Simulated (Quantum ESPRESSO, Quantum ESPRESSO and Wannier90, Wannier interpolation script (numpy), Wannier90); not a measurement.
**Nb: intrinsic spin Hall effect**

How well does Nb turn a charge current into a spin current?

Method: PBE, plane waves, spinors with spin–orbit coupling; Wannier interpolation, in Quantum ESPRESSO and Wannier90.

The database entry behind the starting cell differs from later determinations by our own check (about 0.8 % long, hydrogen-cycled sample), so it need not match the best structure at ambient conditions.

### Step 1. The structure

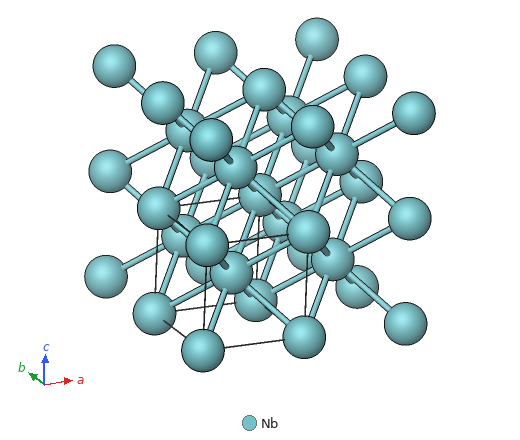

The starting structure, seen slightly off an axis (niobium teal). 2×2×2 cells are drawn. This picture shows the conventional cell, with its axes. Some periodic images of atoms are drawn too.

The cell is taken from the Crystallography Open Database. 

### Step 2. Self-consistent run

A spin Hall current needs spin–orbit coupling here, so the states are spinors from the start. The run fixes the density and the energy scale for the windows of the Wannier step.

Contents of scf.in:

```
&control
  calculation = 'scf', prefix = 'w', outdir = './tmp', pseudo_dir = './pseudo'
/
&system
  ibrav = 0, nat = 1, ntyp = 1
  ecutwfc = 70
  occupations = 'smearing', smearing = 'fd', degauss = 0.003675
  nbnd = 29
  noncolin = .true., lspinorb = .true.
/
&electrons
  conv_thr = 1e-09, mixing_beta = 0.4, mixing_mode = 'plain', electron_maxstep = 100
/
CELL_PARAMETERS angstrom
 -1.66395000 1.66395000 1.66395000
 1.66395000 -1.66395000 1.66395000
 1.66395000 1.66395000 -1.66395000
ATOMIC_SPECIES
 Nb 1.0 Nb.upf
ATOMIC_POSITIONS crystal
 Nb 0.00000000 0.00000000 0.00000000
K_POINTS automatic
 9 9 9 0 0 0
```

The run is started by

```console
> OMP_NUM_THREADS=1 mpirun -n 4 pw.x -nk 4 -in scf.in > scf.out
```

Output:

```text
[excerpt: banner, timings and solver notes left out]
Program PWSCF v.7.5 starts
     bravais-lattice index     =            0
     lattice parameter (alat)  =       5.4463  a.u.
     unit-cell volume          =     124.3591 (a.u.)^3
     number of atoms/cell      =            1
     number of atomic types    =            1
     number of electrons       =        13.00
     number of Kohn-Sham states=           29
     kinetic-energy cutoff     =      70.0000  Ry
     charge density cutoff     =     280.0000  Ry
     scf convergence threshold =      1.0E-09
     mixing beta               =       0.4000
     number of iterations used =            8  plain     mixing
     Exchange-correlation= PBE
                           (   1   4   3   4   0   0   0)
     Non magnetic calculation with spin-orbit
     celldm(1)=   5.446278  celldm(2)=   0.000000  celldm(3)=   0.000000
     celldm(4)=   0.000000  celldm(5)=   0.000000  celldm(6)=   0.000000
     crystal axes: (cart. coord. in units of alat)
               a(1) = (  -0.577350   0.577350   0.577350 )
               a(2) = (   0.577350  -0.577350   0.577350 )
               a(3) = (   0.577350   0.577350  -0.577350 )
     reciprocal axes: (cart. coord. in units 2 pi/alat)
               b(1) = ( -0.000000  0.866025  0.866025 )
               b(2) = (  0.866025 -0.000000  0.866025 )
               b(3) = (  0.866025  0.866025  0.000000 )
     PseudoPot. # 1 for Nb read from file:
     ./pseudo/Nb.upf
     Pseudo is Norm-conserving + core correction, Zval = 13.0
     Generated using ONCVPSP code by D. R. Hamann
     atomic species   valence    mass     pseudopotential
     Nb               13.00     1.00000     Nb( 1.00)
     48 Sym. Ops., with inversion, found
   Cartesian axes
     site n.     atom                  positions (alat units)
         1        Nb     tau(   1) = (   0.0000000   0.0000000   0.0000000  )
     number of k points=    35  Fermi-Dirac smearing, width (Ry)=  0.0037
                       cart. coord. in units 2pi/alat
        k(    1) = (   0.0000000   0.0000000   0.0000000), wk =   0.0013717
        k(    2) = (   0.0962250   0.0962250   0.0000000), wk =   0.0164609
        k(    3) = (   0.1924501   0.1924501   0.0000000), wk =   0.0164609
        k(    4) = (   0.2886751   0.2886751   0.0000000), wk =   0.0164609
        k(    5) = (   0.3849002   0.3849002   0.0000000), wk =   0.0164609
        k(    6) = (   0.1924501   0.0962250   0.0962250), wk =   0.0329218
        k(    7) = (   0.2886751   0.1924501   0.0962250), wk =   0.0658436
        k(    8) = (   0.3849002   0.2886751   0.0962250), wk =   0.0658436
[... cut ...]
    22.4847  22.4847  26.6429  26.6429  28.0369  28.0369  29.8562  29.8562
    35.4697  35.4697  36.3816  36.3816  39.8329
          k =-0.0000-0.0000 0.5774 (  1228 PWs)   bands (ev):
   -36.5194 -36.5194 -14.3191 -14.3191 -12.3100 -12.3100 -12.1790 -12.1790
    15.1118  15.1118  15.2097  15.2097  19.6101  19.6101  19.7525  19.7525
    21.3238  21.3238  23.1200  23.1200  31.8758  31.8758  32.2344  32.2344
    33.3226  33.3226  36.5583  36.5583  42.3148
          k = 0.0000-0.0962 0.6736 (  1234 PWs)   bands (ev):
   -36.4803 -36.4803 -14.3925 -14.3925 -12.4106 -12.4106 -12.2378 -12.2378
    14.5847  14.5847  14.8399  14.8399  20.0039  20.0039  20.3328  20.3328
    22.7939  22.7939  25.0980  25.0980  28.8590  28.8590  29.8273  29.8273
    35.3553  35.3553  36.8404  36.8404  39.7137
          k =-0.7698-0.0962-0.0962 (  1222 PWs)   bands (ev):
   -36.4620 -36.4620 -14.4212 -14.4212 -12.4349 -12.4349 -12.2874 -12.2874
    14.4216  14.4216  14.4342  14.4342  20.1006  20.1006  22.2634  22.2634
    22.2733  22.2733  27.1431  27.1431  27.5036  27.5036  27.7666  27.7666
    36.9942  37.0054  37.0106  37.6228  37.6233
          k = 0.0000 0.0000 0.7698 (  1248 PWs)   bands (ev):
   -36.4447 -36.4447 -14.4461 -14.4461 -12.4059 -12.4059 -12.3855 -12.3855
    14.0601  14.0601  14.1330  14.1330  22.0955  22.0955  22.2323  22.2323
    22.7656  22.7656  25.7558  25.7558  27.3562  27.3562  27.6969  27.6969
    36.0871  36.0871  37.5778  37.5778  37.6022
     the Fermi energy is    17.5265 ev
!    total energy              =    -124.57226050 Ry
     estimated scf accuracy    <          1.0E-10 Ry
     smearing contrib. (-TS)   =      -0.00090012 Ry
     internal energy E=F+TS    =    -124.57136037 Ry
     The total energy is F=E-TS. E is the sum of the following terms:
     one-electron contribution =     -15.82813113 Ry
     hartree contribution      =      15.17808326 Ry
     xc contribution           =     -26.12387277 Ry
     ewald contribution        =     -97.79743974 Ry
     convergence has been achieved in   8 iterations
     XML data file, charge density, pseudopotentials, collected wavefunctions
     Called by init_run:
     Called by electrons:
     Called by c_bands:
     Called by *egterg:
     Called by h_psi:
                                        0.00s GPU  (     297 calls)
     General routines
     Parallel routines
=------------------------------------------------------------------------------=
   JOB DONE.
=------------------------------------------------------------------------------=
=------------------------------------------------------------------------------=
   JOB DONE.
=------------------------------------------------------------------------------=
```

Wall time 7.1 s (4 MPI ranks of Intel Xeon Platinum 8488C (Sapphire Rapids), shared host).

Numbers from this step:

| Item | Value |
| --- | --- |
| Fermi energy | 17.53 eV |

The run, held to time reversal, converged; its Fermi energy lies at 17.53 eV on this program's zero.

### Step 3. States along a path

A path that lies mostly off the mesh serves as the test of the interpolation.

Contents of bands.in:

```
&control
  calculation = 'bands', prefix = 'w', outdir = './tmp', pseudo_dir = './pseudo', verbosity = 'low'
/
&system
  ibrav = 0, nat = 1, ntyp = 1
  ecutwfc = 70
  occupations = 'smearing', smearing = 'fd', degauss = 0.003675
  nbnd = 29
  noncolin = .true., lspinorb = .true.
/
&electrons
  conv_thr = 1e-09, mixing_beta = 0.4, mixing_mode = 'plain', electron_maxstep = 100, diago_full_acc = .true.
/
CELL_PARAMETERS angstrom
 -1.66395000 1.66395000 1.66395000
 1.66395000 -1.66395000 1.66395000
 1.66395000 1.66395000 -1.66395000
ATOMIC_SPECIES
 Nb 1.0 Nb.upf
ATOMIC_POSITIONS crystal
 Nb 0.00000000 0.00000000 0.00000000
K_POINTS crystal_b
6
 0.00000000 0.00000000 0.00000000 10
 0.50000000 -0.50000000 0.50000000 10
 0.00000000 0.00000000 0.50000000 10
 0.00000000 0.00000000 0.00000000 10
 0.25000000 0.25000000 0.25000000 10
 0.50000000 -0.50000000 0.50000000 10
```

The run is started by

```console
> OMP_NUM_THREADS=1 mpirun -n 4 pw.x -nk 4 -in bands.in > bands.out
```

Output:

```text
[excerpt: banner, timings and solver notes left out]
[banner, memory and clock lines left out]
     bravais-lattice index     =            0
     lattice parameter (alat)  =       5.4463  a.u.
     unit-cell volume          =     124.3591 (a.u.)^3
     number of atoms/cell      =            1
     number of atomic types    =            1
     number of electrons       =        13.00
     number of Kohn-Sham states=           29
     kinetic-energy cutoff     =      70.0000  Ry
     charge density cutoff     =     280.0000  Ry
     Exchange-correlation= PBE
[...]
22.8455  22.8455  26.3626  26.3626  26.8490  26.8490  27.0547  27.0547
    36.1402  36.1402  37.5475  37.5475  37.5514
          k = 0.0000 0.8660 0.0000 (  1264 PWs)   bands (ev):
   -36.4349 -36.4349 -14.4621 -14.4621 -12.4140 -12.4140 -12.4140 -12.4140
    13.9259  13.9259  13.9259  13.9259  22.9290  22.9290  22.9290  22.9290
    23.0916  23.0916  26.0129  26.0129  26.6297  26.6297  26.6297  26.6297
    35.7066  35.7066  37.7189  37.7189  37.7189
     XML data file, pseudopotentials, collected wavefunctions
                                        0.00s GPU  (     494 calls)
                                        0.00s GPU  (     494 calls)
```

Run time: 7.1 s. Hardware: 4 MPI ranks.

### Step 4. Non-self-consistent run

This interface needs every point of a uniform mesh, without symmetry, and many empty states for the outer window.

Contents of nscf.in:

```
&control
  calculation = 'nscf', prefix = 'w', outdir = './tmp', pseudo_dir = './pseudo', verbosity = 'low'
/
&system
  ibrav = 0, nat = 1, ntyp = 1
  ecutwfc = 70
  occupations = 'smearing', smearing = 'fd', degauss = 0.003675
  nbnd = 46
  noncolin = .true., lspinorb = .true.
  nosym = .true., noinv = .true.
/
&electrons
  conv_thr = 1e-09, mixing_beta = 0.4, mixing_mode = 'plain', electron_maxstep = 100, diago_full_acc = .true.
/
CELL_PARAMETERS angstrom
 -1.66395000 1.66395000 1.66395000
 1.66395000 -1.66395000 1.66395000
 1.66395000 1.66395000 -1.66395000
ATOMIC_SPECIES
 Nb 1.0 Nb.upf
ATOMIC_POSITIONS crystal
 Nb 0.00000000 0.00000000 0.00000000
K_POINTS crystal
216
 0.0000000000 0.0000000000 0.0000000000 0.00462963
 0.0000000000 0.0000000000 0.1666666667 0.00462963
 0.0000000000 0.0000000000 0.3333333333 0.00462963
 ... (the rest of the uniform mesh)
```

The run is started by

```console
> OMP_NUM_THREADS=1 mpirun -n 4 pw.x -nk 4 -in nscf.in > nscf.out
```

Output:

```text
[excerpt: banner, timings and solver notes left out]
[banner, memory and clock lines left out]
     bravais-lattice index     =            0
     lattice parameter (alat)  =       5.4463  a.u.
     unit-cell volume          =     124.3591 (a.u.)^3
     number of atoms/cell      =            1
     number of atomic types    =            1
     number of electrons       =        13.00
     number of Kohn-Sham states=           46
     kinetic-energy cutoff     =      70.0000  Ry
     charge density cutoff     =     280.0000  Ry
[...]
Dense  grid:     9909 G-vectors     FFT dimensions: (  30,  30,  30)
     The potential is recalculated from file :
     ./tmp/w.save/charge-density
     Starting wfcs are   20 randomized atomic wfcs +   26 random wfcs
     Band Structure Calculation
     End of band structure calculation
     Number of k-points >= 100: set verbosity='high' to print the bands.
     the Fermi energy is    17.5909 ev
     (compare with:    17.5265 eV, computed in scf)
     XML data file, pseudopotentials, collected wavefunctions
                                        0.00s GPU  (    1909 calls)
                                        0.00s GPU  (    1909 calls)
```

Run time: 49 s. Hardware: 4 MPI ranks.

### Step 5. The interface to Wannier90

Overlaps between neighbouring points give spreads and the position operator; the spin matrices serve the spin current.

Contents of pw2wan.in:

```
&inputpp
  outdir = './tmp', prefix = 'w', seedname = 'w'
  write_mmn = .true., write_amn = .true., write_spn = .true., spn_formatted = .true.
/
```

The run is started by

```console
> OMP_NUM_THREADS=1 mpirun -n 4 pw2wannier90.x -in pw2wan.in > pw2wannier90.out
```

Output:

```text
[excerpt: banner, timings and solver notes left out]
[banner, memory and clock lines left out]
     Reading nscf_save data
     ./tmp/w.save/
     IMPORTANT: XC functional enforced from input :
     Exchange-correlation= PBE
                           (   1   4   3   4   0   0   0)
     Any further DFT definition will be discarded
     Please, verify this is what you really want
     Reading collected, re-writing distributed wavefunctions
      Spin CASE ( non-collinear )
  Wannier mode is: standalone
  -----------------
  *** Reading nnkp
  -----------------
[...]
0.000000    0.000000    0.000000  1  1  1    1.000000
[... cut ...]
  *** Compute  A projections
  Number of local k points =      216
  AMN calculated
  ---------------
  *** Compute  M
  ---------------
  Number of local k points =      216
  MMN calculated
  ------------------
  *** Compute  Spin
  ------------------
  Number of local k points =      216
  SPIN calculated
  *** Orbital terms are not computed
  *** SHC terms are not computed
  ----------------
  *** Write bands
  ----------------
  *** Plot info is not printed
  *** Parity info is not printed
  ------------
  *** Stop pp
  ------------
     Internal routines:
     Internal routines:
```

Run time: 20 s. Hardware: 4 MPI ranks.

### Step 6. Wannier90

The subspace is chosen for smoothness across the zone with the frozen states kept; with no localisation steps the functions are the projections of the trial orbitals on that subspace.

Contents of w.win:

```
num_wann = 18
num_bands = 38
exclude_bands = 1-8
dis_win_max = 55.27
dis_froz_max = 20.53
dis_num_iter = 100
dis_conv_tol = 1e-7
dis_mix_ratio = 0.8
num_iter = 0
conv_tol = 1e-6
conv_window = 4
num_print_cycles = 50
guiding_centres = true
spinors = true
spn_formatted = true
write_u_matrices = true
begin projections
f=0.000000,0.000000,0.000000:s;p;d
end projections
begin unit_cell_cart
ang
 -1.66395000 1.66395000 1.66395000
 1.66395000 -1.66395000 1.66395000
 1.66395000 1.66395000 -1.66395000
end unit_cell_cart
begin atoms_frac
Nb 0.00000000 0.00000000 0.00000000
end atoms_frac
mp_grid = 6 6 6
begin kpoints
 0.0000000000 0.0000000000 0.0000000000
 0.0000000000 0.0000000000 0.1666666667
 0.0000000000 0.0000000000 0.3333333333
 ... (the rest of the uniform mesh)
end kpoints
```

The run is started by

```console
> OMP_NUM_THREADS=1 mpirun -n 4 wannier90.x w > wannier90.out
```

Output:

```text
[excerpt: banners, tables of k-points and intermediate centres left out]
                                    SYSTEM
                                    ------
                              Lattice Vectors (Ang)
                    a_1    -1.663950   1.663950   1.663950
                    a_2     1.663950  -1.663950   1.663950
                    a_3     1.663950   1.663950  -1.663950
                   Unit Cell Volume:      18.42811  (Ang^3)
                        Reciprocal-Space Vectors (Ang^-1)
                    b_1    -0.000000   1.888033   1.888033
                    b_2     1.888033  -0.000000   1.888033
                    b_3     1.888033   1.888033   0.000000
 *----------------------------------------------------------------------------*
 |   Site       Fractional Coordinate          Cartesian Coordinate (Ang)     |
 +----------------------------------------------------------------------------+
 | nb   1   0.00000   0.00000   0.00000   |    0.00000   0.00000   0.00000    |
 *----------------------------------------------------------------------------*
                                ------------
                                K-POINT GRID
                                ------------
             Grid size =  6 x  6 x  6      Total points =  216
 *---------------------------------- MAIN ------------------------------------*
 |  Number of Wannier Functions               :                18             |
 |  Number of Objective Wannier Functions     :                18             |
 |  Number of input Bloch states              :                38             |
 |  Output verbosity (1=low, 5=high)          :                 1             |
[... cut ...]
 |  Iter     Omega_I(i-1)      Omega_I(i)      Delta (frac.)    Time   |<-- DIS
 +---------------------------------------------------------------------+<-- DIS
[... further iterations ...]
             <<<      Delta < 1.000E-07  over  3 iterations     >>>
             <<< Disentanglement convergence criteria satisfied >>>
        Final Omega_I    18.28963252 (Ang^2)
 +----------------------------------------------------------------------------+
 Writing checkpoint file w.chk... done
 *------------------------------- WANNIERISE ---------------------------------*
[... further iterations ...]
 | Iter  Delta Spread     RMS Gradient      Spread (Ang^2)  |<-- CONV
 +--------------------------------------------------------------------+<-- CONV
 Initial State
      0     0.309E+02     0.0000000000       30.9436839659  <-- CONV
 Final State
  WF centre and spread    1  ( -0.000000,  0.000000, -0.000000 )     2.37635126
  WF centre and spread    2  (  0.000000, -0.000000, -0.000000 )     2.37635126
  WF centre and spread    3  ( -0.000000, -0.000000,  0.000000 )     2.50577372
  WF centre and spread    4  ( -0.000000, -0.000000,  0.000000 )     2.50577372
  WF centre and spread    5  (  0.000000,  0.000000, -0.000000 )     2.50578846
  WF centre and spread    6  ( -0.000000,  0.000000,  0.000000 )     2.50578846
  WF centre and spread    7  ( -0.000000, -0.000000, -0.000000 )     2.50578846
  WF centre and spread    8  (  0.000000,  0.000000, -0.000000 )     2.50578846
  WF centre and spread    9  ( -0.000000, -0.000000, -0.000000 )     1.22747082
  WF centre and spread   10  ( -0.000000, -0.000000,  0.000000 )     1.22747082
  WF centre and spread   11  ( -0.000000,  0.000000, -0.000000 )     1.04106606
  WF centre and spread   12  (  0.000000,  0.000000, -0.000000 )     1.04106606
  WF centre and spread   13  ( -0.000000,  0.000000,  0.000000 )     1.04106606
  WF centre and spread   14  (  0.000000,  0.000000, -0.000000 )     1.04106606
  WF centre and spread   15  ( -0.000000,  0.000000, -0.000000 )     1.22747103
  WF centre and spread   16  (  0.000000,  0.000000, -0.000000 )     1.22747103
  WF centre and spread   17  ( -0.000000, -0.000000, -0.000000 )     1.04106611
  WF centre and spread   18  (  0.000000, -0.000000,  0.000000 )     1.04106611
  Sum of centres and spreads (  0.000000, -0.000000,  0.000000 )    30.94368397
         Spreads (Ang^2)       Omega I      =    18.289632518
        ================       Omega D      =     0.000398452
                               Omega OD     =    12.653652996
    Final Spread (Ang^2)       Omega Total  =    30.943683966
 Writing checkpoint file w.chk... done
 *---------------------------------------------------------------------------*
 |                               PLOTTING                                    |
 *---------------------------------------------------------------------------*
 All done: wannier90 exiting
```

Hardware: 4 MPI ranks.

This step gave:

| Quantity | Value |
| --- | --- |
| gauge-invariant spread | 18.29 Å² |
| diagonal spread | 3.98e-4 Å² |
| off-diagonal spread | 12.65 Å² |
| total spread | 30.94 Å² |

[end of part 1 of 2]

[Logs and program files are shortened in this print: banners, set-up blocks, solver, clock and traceback lines can be left out without a mark of their own.]

[Logs are printed without paths, hosts, clocks, repeated set-up lines and the standing remarks that a program may print on its own settings, such as how far it seeks lower states.]

[Hosts, paths, dates, database ids (printed as entryN), source tags and the programs' standing remarks are cut or masked in the printed files.]

[Where a cell is said to come from a database of computed structures, the database is the Materials Project.]

[Lattice constants of own cells that a recipe calls measured were typed without a cited source.]
